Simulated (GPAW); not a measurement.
# Optical response of GaN

GaN (space group F4̄3m, No. 216), with a = 4.507 Å. The response was computed with PBE in GPAW, in the random-phase approximation with local fields, on a mesh of 14 × 14 × 14 k-points, with Lorentzian lines of 0.24 eV full width, widened afterwards by a Gaussian of 0.52 eV to dampen the ripples of the k-mesh.

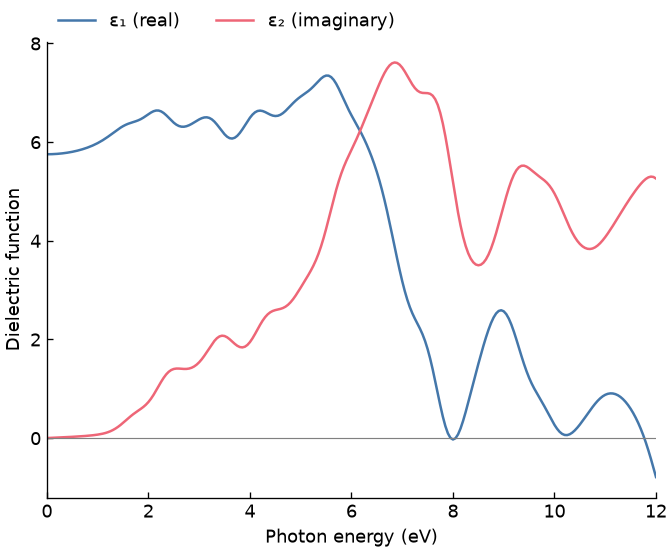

## Questions

1. What refractive index does the plot give for light well below the gap?
2. At which photon energy is ε₂ largest?

## Answers

1. √5.74 = 2.40.
2. At 6.9 eV.

Small bumps, above all near the onset, can be left over from the k-mesh. The attraction between electron and hole is left out; it would move strength to lower energies. The gap of PBE is as a rule too small: direct transitions that show just above it here may need more energy in the real crystal.

Wall times in the study that this comes from, which may hold more runs than are used here (GPAW, PBE, GaN, 2 atoms, cutoff 550 eV), all on 1 thread of Arm Neoverse V1, shared host:

| run | k-mesh | local-field cutoff | wall time |
| --- | --- | --- | --- |
| SCF | 9×9×9 | – | 6.1 s |
| states at fixed density | 14×14×14 | – | 31 s |
| dielectric function | 14×14×14 | 50 eV | 6 s |

Each time is that of one step. Some steps read the files of earlier runs, which need not all be listed here.
